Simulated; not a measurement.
# LaAg (Pm-3m): a soft mode frozen in, part 2 of 3

Which phase does LaAg (Pm-3m) fall into along its unstable mode, and how much energy does it gain?

DFT PBEsol, scalar-relativistic, plane waves, PAW; PAW set soft_1.

So far, highest frequency on the path or at a solved wavevector (cm⁻¹): step 2 (the dispersion) 107. Also lowest frequency on the path (cm⁻¹): step 2 -23.2.

**4. The mode frozen in, largest atomic shift 0.22 Å**

The atoms are moved along the unstable eigenvector, the largest shift by 0.22 Å, with the cell fixed.

input.yaml

```yaml
crystal:
  lattice:
    - [-3.7526062995, 0.0, 0.0]
    - [0.0, -3.7526062995, -3.7526062995]
    - [0.0, -3.7526062995, 3.7526062995]
  atoms:
    - { symbol: La, position: [0.5, -0.0226016442, 0.4926317632] }
    - { symbol: La, position: [0.5, 0.5226016442, 0.0073682368] }
    - { symbol: Ag, position: [0.0, 0.4605867395, 0.5128488988] }
    - { symbol: Ag, position: [0.0, 0.0394132605, -0.0128488988] }
kpoints:
  mp_grid: { grid: [12, 8, 8] }
hamiltonian:
  xc: pbesol
  pseudopotentials: { kind: paw, paw: { folder: soft_1 }, xc_functional: pbe }
scf:
  occupations: { method: methfessel_paxton, width: 0.2 }
output:
  forces: true
  stress: true
  eigenvalues: true
```

The run is started by

```
dft run input.yaml --threads 4 --pin off --max-ram 10240MiB --backend cpu --events-out ev --progress --plain --runs-dir out
```

Numbers of over 12 decimals in the logs are rounded to 6 here.

Log:

```text
[...]
Crystal: 4 atoms, lattice volume = 105.689 Å³
Basis set: ecut = 420 eV, 2045 PW (Γ), exchange–correlation on 54×72×72 points (8 copies of the dense FFT grid, shifted against one another)
Bands: 36, of which v1, the nominal top of the filled ones, is band 30 counted from 1 (29 counted from 0)
Symmetry: 4 space group operations
[...]
k-points: 238 of 768
[...]
k-point 0: bands = [... 26 lower, 9.0957, 10.7413, 13.3723, 13.4686, 14.2133, 14.2683, 14.3233, 14.9435, ... 8 higher]
  k-point 1: bands = [... 26 lower, 9.0571, 10.7660, 13.3384, 13.4851, 13.8419, 14.3097, 14.6091, 14.8853, ... 8 higher]
  k-point 2: bands = [... 26 lower, 8.9721, 10.7771, 13.0595, 13.5355, 13.7884, 14.3682, 14.6445, 14.7270, ... 8 higher]
  k-point 237: bands = [... 26 lower, 10.6655, 10.7179, 13.7398, 14.0012, 14.2006, 14.2103, 14.4756, 14.6749, ... 8 higher]
[key lines of the parts left out:]
SCF converged after 11 iterations
Free energy (F): -27368.458439 eV
Fermi energy:    13.343726 eV
P = ⅓ Tr σ = -0.4771 GPa (-4.771 kbar)
```

It took 20 s on 4 threads of Arm Neoverse V2, shared host; peak memory 1 GiB; 78 s of CPU time.

Numbers from this step:

* pressure: -0.4771 GPa
* energy from the undistorted cell: -2.849 meV/atom

The energy, extrapolated to zero smearing, is -2.85 meV/atom against the undistorted cell.

The run ends at a pressure of -0.48 GPa, with forces up to 0.031 eV/Å.

**5. Energy along the mode, all amplitudes (two of the runs are shown above)**

An imaginary frequency means negative curvature, so the energy should fall and then rise again as anharmonic terms take over.

Numbers from this step:

| Quantity | Value |
| --- | --- |
| depth at the lowest point sampled | 2.849 meV/atom |
| largest atomic shift at that point | 0.22 Å |

The energy from the parent by largest atomic shift:

```
largest atomic shift (Å)  energy from the parent (meV/atom)
                   0.000                                  0
                   0.040                             -0.123
                   0.080                             -0.486
                   0.140                              -1.41
                   0.220                              -2.85
                   0.320                              -2.41
                   0.450                               11.5
```

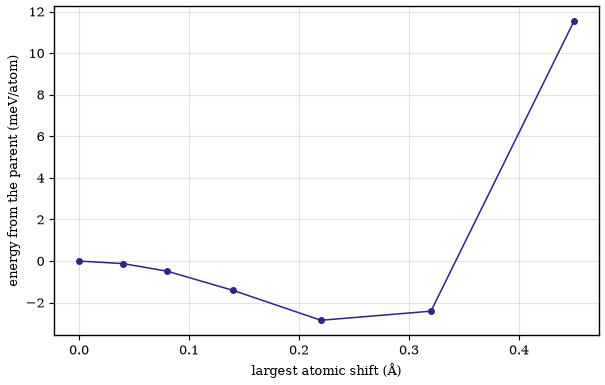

Energy from the parent, plotted against largest atomic shift.

Displacement at unit largest shift by atom:

```
atom  x (Å)   y (Å)   z (Å)   size
 La1  0.000   0.511   0.260  0.573
 La2  0.000  -0.511  -0.260  0.573
 Ag3  0.000   0.453   0.891  1.000
 Ag4  0.000  -0.453  -0.891  1.000
```

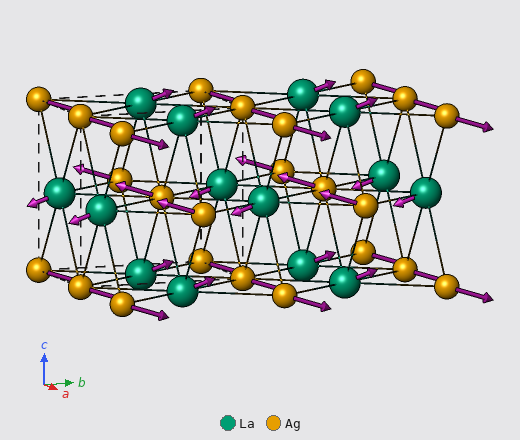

Displacement at unit largest shift as arrows, the longest 1.000 Å. 2×2×1 cells are drawn. Some periodic images of atoms are drawn too.

The lowest of the steps tried is at 0.22 Å, 2.85 meV/atom below the parent; the bottom of the well need not coincide with a step.

**6. Relaxing from the distorted cell**

Starting from the lowest point found, all atoms and the cell are let go, so that strain and other modes of the same symmetry can join in.

Changes to input.yaml since step 4:

```diff
@@ -21 +21,6 @@
   eigenvalues: true
+relax:
+  adjacent_minimum: "off"
+  f_tol: 0.002
+  max_steps: 120
+  cell: { stress_tol: 0.03 }
```

Log:

```text
[...]
Crystal: 4 atoms, lattice volume = 105.689 Å³
Basis set: ecut = 420 eV, 2045 PW (Γ), exchange–correlation on 54×72×72 points (8 copies of the dense FFT grid, shifted against one another)
Bands: 36, of which v1, the nominal top of the filled ones, is band 30 counted from 1 (29 counted from 0)
Symmetry: 4 space group operations
[...]
k-points: 238 of 768
[...]
SCF iter   1: F=—  HF=-27378.942693 eV  |F-HF|=—  |Δ(HF+E_count)|=         —  Δρ=2.52e-1  dr2=1.14e2  ethr=3.10e-3  ⟨swp⟩=4.2  Hψ=64651  notcnv=0
[...]
SCF iter  11: F=-27368.458439 eV  HF=-27368.458439 eV  |F-HF|=6.68e-9  |Δ(HF+E_count)|=   1.18e-9  S|Δr|=    0.00e0  Δρ=2.52e-6  dr2=7.50e-9  ethr=5.59e-11  ⟨swp⟩=2.9  Hψ=32477  notcnv=0
SCF 1 converged in 11 iterations: F = -27368.458439 eV  dr2 = 7.50e-9
[...]
relax step   1: F+E_penalty+E_count = -27368.45843926 eV  Δ(F+E_penalty+E_count) = +0.000e0 eV  max|allowed force component| = 3.137e-2 eV/Å  Δτ_max = 0.0000 Å  P = -0.477 GPa  Ω = 105.689 Å³  (11 SCF iters, dr2 threshold 1.00e-7 eV, accepted)
Crystal: 4 atoms, lattice volume = 104.425 Å³
Bands: 42, of which v1, the nominal top of the filled ones, is band 30 counted from 1 (29 counted from 0)
[...]
SCF iter   6: F=-27368.465724 eV  HF=-27368.465724 eV  |F-HF|=3.71e-8  |Δ(HF+E_count)|=   1.45e-7  S|Δr|=    0.00e0  Δρ=6.90e-6  dr2=8.41e-8  ethr=6.67e-10  ⟨swp⟩=9.2  Hψ=54040  notcnv=0
SCF 2 converged in 6 iterations: F = -27368.465724 eV  dr2 = 8.41e-8
relax step   2: F+E_penalty+E_count = -27368.46572435 eV  Δ(F+E_penalty+E_count) = -7.285e-3 eV  max|allowed force component| = 4.286e-2 eV/Å  Δτ_max = 0.0126 Å  P = +0.113 GPa  Ω = 104.425 Å³  energy of the carried Pulay correction = +2.093e-4 eV  (6 SCF iters, dr2 threshold 4.00e-7 eV, accepted)
Crystal: 4 atoms, lattice volume = 103.204 Å³
Basis set: ecut = 420 eV, 2009 PW (Γ), exchange–correlation on 54×72×72 points (8 copies of the dense FFT grid, shifted against one another)
[...]
SCF iter   7: F=-27368.480123 eV  HF=-27368.480123 eV  |F-HF|=4.68e-8  |Δ(HF+E_count)|=   3.75e-7  S|Δr|=    0.00e0  Δρ=9.15e-6  dr2=1.11e-7  ethr=5.72e-10  ⟨swp⟩=10.1  Hψ=57393  notcnv=0
SCF 3 converged in 7 iterations: F = -27368.480123 eV  dr2 = 1.11e-7
relax step   3: F+E_penalty+E_count = -27368.48012302 eV  Δ(F+E_penalty+E_count) = -1.440e-2 eV  max|allowed force component| = 7.912e-2 eV/Å  Δτ_max = 0.0599 Å  P = +0.196 GPa  Ω = 103.204 Å³  energy of the carried Pulay correction = +4.141e-4 eV  (7 SCF iters, dr2 threshold 3.43e-7 eV, accepted)
[... from here on, the SCF cycles and remarks between the steps are left out ...]
relax step   4: F+E_penalty+E_count = -27368.42536355 eV  Δ(F+E_penalty+E_count) = +5.476e-2 eV  max|allowed force component| = 4.861e-1 eV/Å  Δτ_max = 0.1968 Å  P = +0.486 GPa  Ω = 100.141 Å³  energy of the carried Pulay correction = +9.382e-4 eV  (8 SCF iters, dr2 threshold 3.91e-7 eV, rejected (line search))
relax step   5: F+E_penalty+E_count = -27368.50030999 eV  Δ(F+E_penalty+E_count) = -2.019e-2 eV  max|allowed force component| = 5.318e-2 eV/Å  Δτ_max = 0.0984 Å  P = +0.099 GPa  Ω = 102.380 Å³  energy of the carried Pulay correction = +5.535e-4 eV  (11 SCF iters, accepted)
relax step   6: F+E_penalty+E_count = -27368.50843132 eV  Δ(F+E_penalty+E_count) = -8.121e-3 eV  max|allowed force component| = 1.202e-2 eV/Å  Δτ_max = 0.0711 Å  P = +0.023 GPa  Ω = 102.006 Å³  energy of the carried Pulay correction = +6.172e-4 eV  (7 SCF iters, dr2 threshold 1.77e-7 eV, accepted)
relax step   7: F+E_penalty+E_count = -27368.50838464 eV  Δ(F+E_penalty+E_count) = +4.668e-5 eV  max|allowed force component| = 1.293e-2 eV/Å  Δτ_max = 0.0089 Å  P = -0.068 GPa  Ω = 102.077 Å³  energy of the carried Pulay correction = +6.050e-4 eV  (6 SCF iters, dr2 threshold 3.68e-8 eV, rejected (line search))
relax step   8: F+E_penalty+E_count = -27368.50862098 eV  Δ(F+E_penalty+E_count) = -1.897e-4 eV  max|allowed force component| = 2.431e-3 eV/Å  Δτ_max = 0.0063 Å  P = +0.022 GPa  Ω = 102.002 Å³  energy of the carried Pulay correction = +6.179e-4 eV  (9 SCF iters, accepted)
relax step   9: F+E_penalty+E_count = -27368.50851606 eV  Δ(F+E_penalty+E_count) = +1.049e-4 eV  max|allowed force component| = 6.455e-3 eV/Å  Δτ_max = 0.0007 Å  P = -0.116 GPa  Ω = 102.224 Å³  energy of the carried Pulay correction = +5.800e-4 eV  (7 SCF iters, dr2 threshold 3.69e-10 eV, rejected (line search))
relax step  10: F+E_penalty+E_count = -27368.50861973 eV  Δ(F+E_penalty+E_count) = +1.248e-6 eV  max|allowed force component| = 5.755e-5 eV/Å  Δτ_max = 0.0006 Å  P = +0.000 GPa  Ω = 102.031 Å³  energy of the carried Pulay correction = +6.129e-4 eV  (8 SCF iters, accepted)
Basis set: ecut = 420 eV, 1995 PW (Γ), exchange–correlation on 54×80×72 points (8 copies of the dense FFT grid, shifted against one another)
[...]
SCF iter   6: F=-27368.508146 eV  HF=-27368.508146 eV  |F-HF|=1.46e-11  |Δ(HF+E_count)|=  7.28e-12  S|Δr|=    0.00e0  Δρ=6.83e-8  dr2=8.21e-12  ethr=1.00e-12  ⟨swp⟩=6.1  Hψ=41934  notcnv=0
SCF 11 converged in 6 iterations: F = -27368.508146 eV  dr2 = 8.21e-12
relax step  11: F+E_penalty+E_count = -27368.50814603 eV  Δ(F+E_penalty+E_count) = +4.737e-4 eV  max|allowed force component| = 8.660e-5 eV/Å  Δτ_max = 0.0000 Å  P = -0.002 GPa  Ω = 102.031 Å³  stress off target by 7.41e-3 GPa  SCF on the basis re-selected at this cell (its energy is not comparable with the rows above)  (6 SCF iters)
basis re-selected at this cell: Δ(F+E_penalty+E_count) = +4.737e-4 eV, ΔP = -0.002 GPa vs the last step (what re-selecting the basis moved, of the pressure what is left beyond the Pulay correction that the steps carried, after the strain that the cell walked since its last selection, with what the two solves' SCF thresholds leave and, on support functions, any second-order correction that the steps lacked; it is no measure of the basis error at this ecutwfc). The dense FFT grid was sized anew with the basis: this SCF ran on 27×40×36 points, the steps before it on 27×36×36, so part of this shift can come from that change (see relax.cell in the input reference). [rest of the remark cut]
SCF converged after 6 iterations
[...]
Free energy (F): -27368.508146 eV
[...]
Internal energy: -27368.510005 eV  (E = F + TS)
E sigma→0 (E₀):  -27368.508611 eV
Entropy (-TS):   0.001859 eV (0.465 meV/atom)
Fermi energy:    13.832878 eV
[...]
--- Forces (eV/Å), atoms counted from 1 ---
  atom   1  La    -0.00000000     0.00001616     0.00007827
  atom   2  La     0.00000000    -0.00001616    -0.00007827
  atom   3  Ag     0.00000000     0.00008660     0.00003172
  atom   4  Ag    -0.00000000    -0.00008660    -0.00003172
  max |Σ_I F_I| component: 0.00e0 eV/Å
--- Stress (GPa, compression-positive) ---
       -0.000723      -0.000000      -0.000000
       -0.000000      -0.002199       0.005441
       -0.000000       0.005441      -0.001726
  P = ⅓ Tr σ = -0.0015 GPa (-0.015 kbar)
--- Band table (eV; the first three rows and the last of 238) ---
  k-point 0: bands = [... 26 lower, 9.6154, 11.3224, 13.5751, 13.7742, 14.8733, 14.9258, 15.1512, 15.4904, ... 8 higher]
  k-point 1: bands = [... 26 lower, 9.5801, 11.4078, 13.5511, 13.8365, 14.6135, 14.9179, 15.3365, 15.4937, ... 8 higher]
  k-point 2: bands = [... 26 lower, 9.5418, 11.5504, 13.3980, 13.9948, 14.5241, 14.9199, 15.3870, 15.4175, ... 8 higher]
  k-point 237: bands = [... 26 lower, 11.0714, 11.0715, 13.9774, 13.9776, 14.7025, 14.7026, 15.3678, 15.3680, ... 8 higher]
--- Relaxed structure (10 steps of the walk, 7 accepted, 1 SCFs on fresh bases) ---
  F+E_penalty+E_count = -27368.50814603 eV   max|allowed force component| = 8.660e-5 eV/Å   (the final SCF, on the basis selected at the relaxed cell)
  cell:  # Å, volume = 102.0314 Å³
    - [-3.759238, 0.0, 0.0]
    - [0.0, -3.886089, -3.886063]
    - [0.0, -3.492161, 3.492136]
  atoms:
    - { symbol: La, position: [0.500000, -0.045887, 0.499992] }
    - { symbol: La, position: [0.500000, 0.545887, 8.025524267096795e-6] }
    - { symbol: Ag, position: [0.0, 0.422275, 0.500009] }
    - { symbol: Ag, position: [0.0, 0.077725, -9.144479784631288e-6] }
```

Wall time 3.2 min (4 threads); peak memory 1.1 GiB; 13 min of CPU time.

The steps of the relaxation:

```
step  energy less that of the first step (eV)  largest force component (eV/Å)  pressure (GPa)  volume (Å³)
   1                                   0.0000                          0.0314           -0.48       105.69
   2                                  -0.0073                          0.0429            0.11       104.43
   3                                  -0.0217                          0.0791            0.20       103.20
   4                                   0.0331                          0.4861            0.49       100.14
   5                                  -0.0419                          0.0532            0.10       102.38
   6                                  -0.0500                          0.0120            0.02       102.01
   7                                  -0.0499                          0.0129           -0.07       102.08
   8                                  -0.0502                          0.0024            0.02       102.00
   9                                  -0.0501                          0.0065           -0.12       102.22
  10                                  -0.0502                          0.0001            0.00       102.03
 11*                                  -0.0497                          0.0001            0.00       102.03
```

Relaxation steps marked * repeat the geometry before them on a plane-wave basis chosen anew for their cell, so energy and pressure can jump there. Relaxation steps 4, 7, 9 were tried and not accepted.

The run keeps the 4 symmetry operations that it works with, so distortions that break them were not tested.

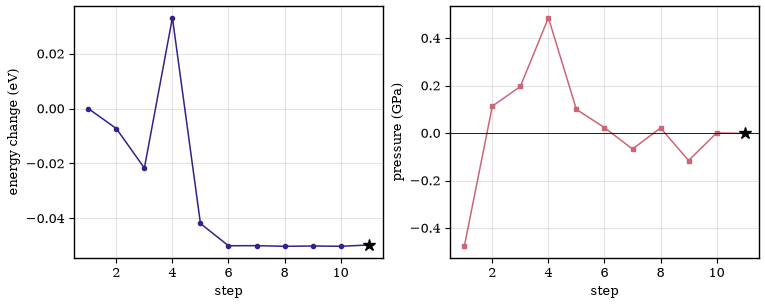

Energy and pressure along the relaxation. Stars mark steps on a basis chosen anew.

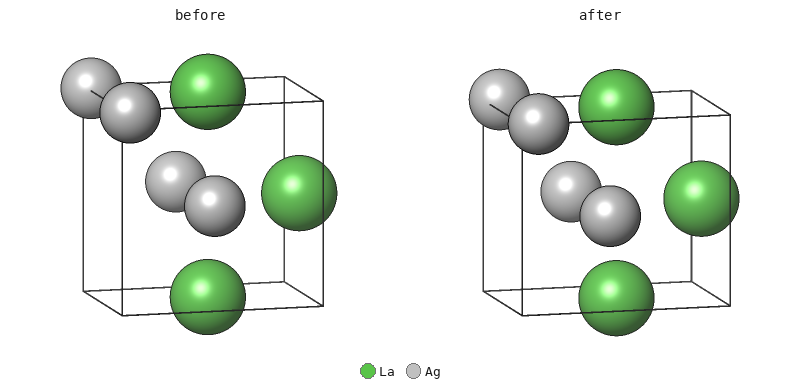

The structure before and after the relaxation, drawn at the same scale.

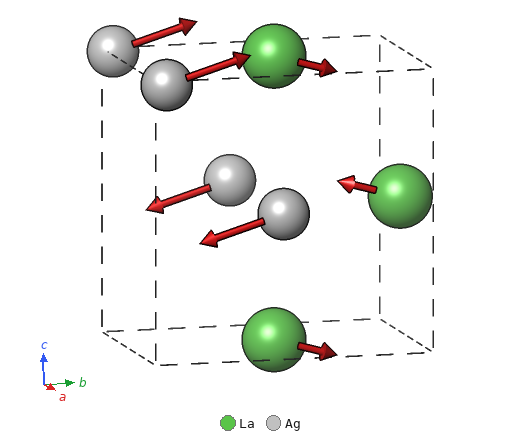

Displacements in the relaxation, exaggerated, measured against the changing cell; the longest in the cell stands for 0.22 Å. Some periodic images of atoms are drawn too.

```
     cell as run  before  after  change
           a (Å)   3.753  3.759  +0.2 %
           b (Å)   5.307  5.496  +3.6 %
           c (Å)   5.307  4.939  -6.9 %
volume (Å³/atom)   26.42  25.51  -3.5 %
```

The atoms that moved most (Å, as changes of fractional coordinates times the final cell):

```
atom     dx      dy      dz  length
 Ag3  0.000   0.194   0.104   0.220
 Ag4  0.000  -0.194  -0.104   0.220
 La2  0.000  -0.065  -0.116   0.133
 La1  0.000   0.065   0.116   0.133
```

Final coordinates:

```xyz
4
Lattice="-3.7592 0.0000 0.0000 0.0000 -3.8861 -3.8861 0.0000 -3.4922 3.4921" Properties=species:S:1:pos:R:3 pbc="T T T"
La   -1.8796   -1.5677    1.9244
La   -1.8796   -2.1214   -2.1213
Ag    0.0000   -3.3871    0.1051
Ag    0.0000   -0.3020   -0.3021
```

Numbers from this step:

| Quantity | Value |
| --- | --- |
| pressure | -0.001550 GPa |
| volume per atom | 25.51 Å³ |

The distorted start has space group P2/m; the relaxation ends in Pmma.

**7. The new phase in its own primitive cell**

The relaxed structure is symmetrised, reduced to its primitive cell and relaxed tightly, as its phonons need.

input.yaml, the sections that differ from step 6:

```yaml
crystal:
  lattice:
    - [4.9386439725, 0.0, 0.0]
    - [0.0, 3.7592380796, 0.0]
    - [0.0, 0.0, 5.4957417101]
  atoms:
    - { symbol: La, position: [0.25, 0.5, 0.7041132393] }
    - { symbol: La, position: [0.75, 0.5, 0.2958867607] }
    - { symbol: Ag, position: [0.25, 0.0, 0.1722751416] }
    - { symbol: Ag, position: [0.75, 0.0, 0.8277248584] }
kpoints:
  mp_grid: { grid: [8, 12, 8] }
relax:
  adjacent_minimum: "off"
  f_tol: 0.001
  max_steps: 60
  cell: { stress_tol: 0.01 }
# hamiltonian, scf, output: as in step 6
```

Log:

```text
[...]
Crystal: 4 atoms, lattice volume = 102.031 Å³
Basis set: ecut = 420 eV, 1995 PW (Γ), exchange–correlation on 72×54×80 points (8 copies of the dense FFT grid, shifted against one another)
Bands: 36, of which v1, the nominal top of the filled ones, is band 30 counted from 1 (29 counted from 0)
Symmetry: 8 space group operations
[...]
k-points: 175 of 768
[...]
--- Relaxed structure (1 steps of the walk, 1 accepted, 1 SCFs on fresh bases) ---
[...]
cell:  # Å, volume = 102.0314 Å³
    - [4.9386439725, 0.0, 0.0]
    - [0.0, 3.7592380796, 0.0]
    - [0.0, 0.0, 5.4957417101]
  atoms:
    - { symbol: La, position: [0.25, 0.5, 0.704113] }
    - { symbol: La, position: [0.750000, 0.5, 0.295887] }
    - { symbol: Ag, position: [0.25, 0.0, 0.172275] }
    - { symbol: Ag, position: [0.750000, 0.0, 0.827725] }
[key lines of the parts left out:]
SCF converged after 7 iterations
Free energy (F): -27368.508146 eV
Fermi energy:    13.832878 eV
P = ⅓ Tr σ = -0.0015 GPa (-0.015 kbar)
```

Elapsed: 24 s, on 4 threads; peak memory 0.77 GiB; 96 s of CPU time.

Little changed from the start: no atom moved by 0.005 Å and no cell edge by 0.1 %.

Numbers from this step:

| Quantity | Value |
| --- | --- |
| pressure | -0.001546 GPa |

The largest force component left is 0.083 meV/Å and the pressure is -0.002 GPa, within the tolerances set. The cell now holds 25.51 Å³/atom.

[end of part 2 of 3]

[Logs are printed without paths, hosts, clocks, repeated set-up lines and the standing remarks that a program may print on its own settings, such as how far it seeks lower states.]

[Hosts, paths, dates, database ids (printed as entryN), source tags and the programs' standing remarks are cut or masked in the printed files.]
